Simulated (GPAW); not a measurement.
# Quasiparticle gap of CaO2 (I4/mmm) in GPAW, part 2 of 2

Aim: the G0W0 gap of CaO2 (I4/mmm) on LDA, step by step.

GPAW 26.7.0; LDA and many-body steps on it, plane waves. Known limits of the many-body steps: not at the basis limit; coarse k mesh.

So far. Step 3 (Bands along the symmetry lines): The gap is 2.730 eV, −0.017 eV from the run before at this level. Step 4 (Empty states on the mesh, 4×4×4 mesh, 131 bands): On this mesh the gap is 2.908 eV. The earlier step found 2.747 eV, so this mesh misses an edge.

### Step 5. Screening and self-energy, 4×4×4 mesh, 56 bands, screening to 78 eV

G0W0 replaces the xc potential by the self-energy, built once from these orbitals. Only a window of levels is corrected, while the sums run over the empty bands that the input names.

This step: G0W0 on LDA, plane waves, PAW.

run.py

```python
import json
import numpy as np
from gpaw.mpi import world
from gpaw.response.g0w0 import G0W0

gw = G0W0('full.gpw',
    filename='gw',
    kpts=[0, 4, 12],
    bands=(9, 13),
    ecut=78,
    nbands=56,
    integrate_gamma='WS',
    ppa=True)
gw.calculate()
res = {mode: {k: v for k, v in r.items() if k != 'sigma_eskwn'}
       for mode, r in gw.all_results.items()}

if world.rank == 0:
    with open('result.json', 'w') as f:
        json.dump(res, f, default=lambda x: x.tolist())
```

Started as:

```console
$ mpirun -n 4 gpaw python run.py
```

Numbers of over 12 decimals in the logs are rounded to 6 here.

Log:

```text
Using integrator: PointIntegrator
FrequencyGridDescriptor(from 0.000+0.000j to 0.000+27.211j eV, 2 points)
Nonperiodic BCs:  [False False False]
Using integrator: PointIntegrator
FrequencyGridDescriptor(from 0.000+0.000j to 0.000+27.211j eV, 2 points)
Nonperiodic BCs:  [False False False]
  ___  _ _ _
 |   || | | |
 | | || | | |
 |__ ||_____|
 |___|

BZ k-points: Symmetries present (total): 16

  [... matrices ...]
64 k-points: 4 x 4 x 4 Monkhorst-Pack grid + [1/8,1/8,1/8]
13 k-points in the irreducible part of the Brillouin zone
       k-points in crystal coordinates                weights
   0:     0.00000000    0.00000000    0.00000000          1/64
   1:     0.25000000   -0.25000000    0.00000000          4/64
   2:     0.25000000   -0.25000000    0.25000000          4/64
   3:     0.25000000    0.00000000    0.00000000          8/64
   4:     0.25000000    0.25000000   -0.25000000          2/64
   5:     0.25000000    0.25000000    0.25000000          2/64
   6:     0.50000000    0.00000000    0.25000000          8/64
   7:     0.50000000    0.00000000    0.50000000          4/64
   8:     0.50000000    0.25000000    0.25000000         16/64
   9:     0.50000000    0.25000000    0.50000000          8/64
          ...
  12:     0.50000000    0.50000000    0.50000000          1/64

Distributing spins, k-points and bands (1 x 3 x 4) over 4 processes
Number of blocks: 1

Quasi particle states:
k-points (IBZ indices): [0, 4, 12]
Band range: (9, 13)
  [... matrices ...]
Computational parameters:
Plane wave cut-off: 78 eV
Number of bands: 56
Coulomb cutoff: None
Broadening: 0.1 eV

fxc modes: GW
Kernel: RPA
Using Godby-Needs plasmon-pole approximation:
  Fitting energy: i*E0, E0 = 1.000 Hartree
Summing all q:

Calculating screened Coulomb potential
No Coulomb truncation
FrequencyGridDescriptor(from 0.000+0.000j to 0.000+27.211j eV, 2 points)
Removing empty qpoint cache files...

Calculating chi0 body with:
    Ground state adapter containing:
    Number of spins: 1
    Number of kpoints: 64
    Number of irreducible kpoints: 13
    Number of completely occupied states: 11
    Number of partially occupied states: 11
    Occupied states memory: 2.3203125 M / cpu

    Linear response parametrization:
    q_c: [0.0, 0.0, 0.0]
    Number of frequency points: 2
    Planewave cutoff: 78.0
    Number of bands: 56
    Number of planewaves: 61
    Broadening (eta): 1e-06
    comm.size: 4
    kncomm.size: 4
    blockcomm.size: 1

    Memory estimate of potentially large arrays:
        chi0_wGG: 0.113556 M / cpu
Integrating chi0 body.

Symmetries of q_c:
    Direct symmetries (Uq -> q): 16
    Indirect symmetries (TUq -> q): 0
In total 16 allowed symmetries.

  [... matrices ...]
13 groups of equivalent kpoints. 79.6875% reduction.

Integral kind: response function
Integrating chi0 head and wings.

Symmetries of q_c:
    Direct symmetries (Uq -> q): 16
    Indirect symmetries (TUq -> q): 0
In total 16 allowed symmetries.

  [... matrices ...]
13 groups of equivalent kpoints. 79.6875% reduction.

Integral kind: response function wings

Calculating chi0 body with:
    Ground state adapter containing:
    Number of spins: 1
    Number of kpoints: 64
    Number of irreducible kpoints: 13
    Number of completely occupied states: 11
    Number of partially occupied states: 11
    Occupied states memory: 2.3203125 M / cpu

    Linear response parametrization:
[... the further q-points ...]

Results:
f:      Occupation numbers
eps:     KS-eigenvalues [eV]
vxc:     KS vxc [eV]
exx:     Exact exchange [eV]
sigma:   Self-energies [eV]
dsigma:  Self-energy derivatives
Z:       Renormalization factors
qp:      QP-energies [eV]

k-point 0 (0): (0.000, 0.000, 0.000)                GW
band       f     eps     vxc     exx   sigma  dsigma       Z      qp
                                                                   GW
   9   1.000   3.869 -19.742 -25.346   4.644  -0.253   0.798   3.104
  10   1.000   3.869 -19.742 -25.346   4.644  -0.253   0.798   3.104
  11   0.000   8.555 -14.399  -7.079  -4.173  -0.174   0.852  11.236
  12   0.000   9.425 -22.223 -14.053  -4.426  -0.266   0.790  12.383

k-point 1 (4): (0.250, 0.250, -0.250)                GW
band       f     eps     vxc     exx   sigma  dsigma       Z      qp
                                                                   GW
   9   1.000   4.482 -20.700 -26.225   4.693  -0.257   0.795   3.820
  10   1.000   4.482 -20.700 -26.225   4.693  -0.257   0.795   3.820
  11   0.000   7.927 -19.194 -12.312  -3.877  -0.230   0.813  10.371
  12   0.000   8.230 -13.910  -6.842  -4.091  -0.171   0.854  10.772

k-point 2 (12): (0.500, 0.500, 0.500)                GW
band       f     eps     vxc     exx   sigma  dsigma       Z      qp
                                                                   GW
   9   1.000   5.019 -21.534 -27.003   4.742  -0.257   0.796   4.442
  10   1.000   5.019 -21.534 -27.003   4.742  -0.257   0.796   4.442
  11   0.000   7.946 -13.550  -6.672  -4.027  -0.169   0.855  10.384
  12   0.000   7.952 -19.783 -12.929  -3.898  -0.236   0.809  10.343
```

Wall time 27 s (4 MPI ranks of Arm Neoverse V1, shared host); peak memory 1.2 GiB; 1.8 min of CPU time.

Numbers from this step:

```
G0W0 gap on the points computed              : 5.901 eV
least direct G0W0 gap on the computed points : 5.901 eV
Z at the valence top                         : 0.7956
Z at the conduction bottom                   : 0.8088
starting gap on the mesh                     : 2.908 eV
k of the valence top                         : 0.5, 0.5, 0.5
k of the conduction bottom                   : 0.5, 0.5, 0.5
```

The gap on the mesh goes from 2.91 eV to 5.90 eV, a correction of +2.99 eV. The start differs from the 2.75 eV found before because the two sample other k points.

Limits: finite bands, cutoff and mesh; coarse k mesh. v1 is the top filled band, c1 the lowest empty one. The levels before and after the correction (eV, zero at the valence-band top of each column):

|  | conduction bottom | valence top |
| --- | --- | --- |
| Kohn-Sham | 2.91 | 0.00 |
| G0W0 | 5.90 | 0.00 |

|  | level | energy (eV) |
| --- | --- | --- |
| Kohn-Sham | (0.5 0.5 0.5) v2-v1 | 0.000 |
| Kohn-Sham | (0.5 0.5 0.5) c1 | 2.927 |
| Kohn-Sham | (0.5 0.5 0.5) c2 | 2.932 |
| G0W0 | (0.5 0.5 0.5) v2-v1 | 0.000 |
| G0W0 | (0.5 0.5 0.5) c1 | 5.943 |
| G0W0 | (0.5 0.5 0.5) c2 | 5.901 |

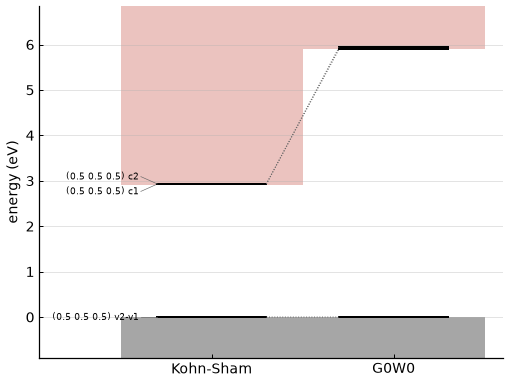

Levels before and after the correction. Shaded: valence and conduction bands.

### Step 6. Where the time went

Times are wall times on 4 MPI ranks of Arm Neoverse V1, shared host, good to a factor of about two.

| step | time | share | memory (GiB) |
| --- | --- | --- | --- |
| ground state | 16 s | 23 % | 0.67 |
| bands along the symmetry lines | 12 s | 17 % | 0.71 |
| empty states on the mesh | 15 s | 22 % | 1.1 |
| screening and self-energy | 27 s | 38 % | 1.2 |

### Step 7. Outcome

| Item | Value |
| --- | --- |
| LDA gap | 2.73 eV, indirect |
| G0W0 gap on the mesh | 5.90 eV |
| G0W0 gap over the zone (rigid shift) | 5.72 eV |
| GW settings | 4×4×4 mesh, 56 bands, screening to 78 eV, Godby-Needs plasmon pole |
| known limits | not at the basis limit; coarse k mesh |

G0W0 moves the gap on the mesh from 2.91 eV to 5.90 eV (+2.99 eV), with Z of 0.80 and 0.81 at the edges. The mesh misses the band edges by 0.18 eV in all; a rigid shift gives 5.72 eV for the zone. Only 3 of the mesh's irreducible points were corrected, so a valley elsewhere could overtake. The dearest step here is «screening and self-energy». Bands and cutoff are finite, so the gap is not at the basis limit. The miss can reach some tenths of an eV and take either sign; the mesh is an error of its own. These stock PAW sets were not made for GW. In the G0W0 run levels were corrected at 3 k points alone, so a gap called «on the mesh» is the least over those, and an edge elsewhere would be missed. A denser mesh or path gives a starting gap of 2.73 eV: the GW mesh misses a band edge, so its gaps are not the fundamental one. The 4×4×4 mesh is coarse for this cell, which bears on the long-range parts of exchange and screening.

[Paths, hosts, dates, memory and timing lines, banners, echoed tables and standing remarks are left out of the program output.]

[Logs are printed without paths, hosts, clocks, repeated set-up lines and the standing remarks that a program may print on its own settings, such as how far it seeks lower states.]

[Runs of the session that timed out or met a known fault of the program may be left out.]

[Hosts, paths, dates, database ids (printed as entryN), source tags and the programs' standing remarks are cut or masked in the printed files.]
